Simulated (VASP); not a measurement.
# Hf: electron bands

Hafnium (Hf) (space group P6₃/mmc, No. 194), a = 3.239 Å and c = 5.124 Å. The plot shows bands taken from a PBE calculation by VASP (14 × 14 × 8 k-points). Zero is the Fermi level.

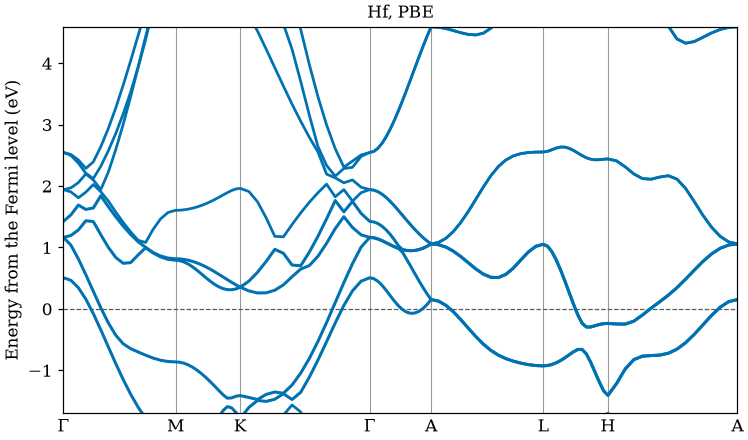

Four bands cross the Fermi level on these lines, so there is no gap. The lowest of them runs from −2.11 eV at M to 0.51 eV at Γ. Another, higher up, runs from −1.48 eV between K and Γ (about 13 % of the way from K) to 1.16 eV at Γ. The run leaves out spin–orbit coupling, which for Hf splits and shifts bands noticeably.

Run time: 56 s on 2 MPI ranks of AMD EPYC 7R43 (Zen 3), shared host (VASP, SCF and bands, PBE, Hf, 2 atoms, k-mesh 14×14×8, cutoff 400 eV).
